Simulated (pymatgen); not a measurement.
# Diffraction lines of Cs₂NaYbCl₆

Cs₂NaYbCl₆ (space group Fm3̄m, No. 225); a = 10.938 Å (computed by DFT). The neutron powder pattern was calculated from the crystal structure from 0° to 75° for neutrons of 1.494 Å (kinematic theory, the nuclei alone scatter, the atoms at rest). Only the 25 strongest lines are included.

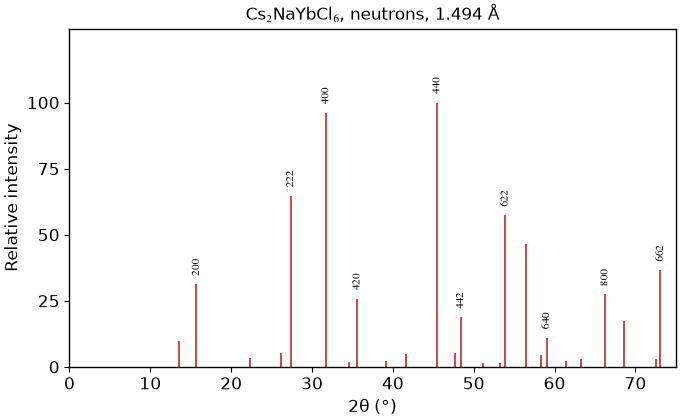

The highest line, (440), stands at 2θ = 45.45° (d = 1.934 Å). The next strongest, (400) at 31.71°, reaches 96 % of it. (440) gathers 12 equivalent planes, which helps it to its height in a powder. In a cubic cell a = d√(h² + k² + l²); (640) at 59.01° has d = 1.5169 Å and so gives a = 1.5169 × √52 = 10.939 Å.

Measured cost: 3.1 s on 1 thread of Intel Xeon 6975P-C (Granite Rapids), shared host (pymatgen, neutron powder pattern, Cs2NaYbCl6).
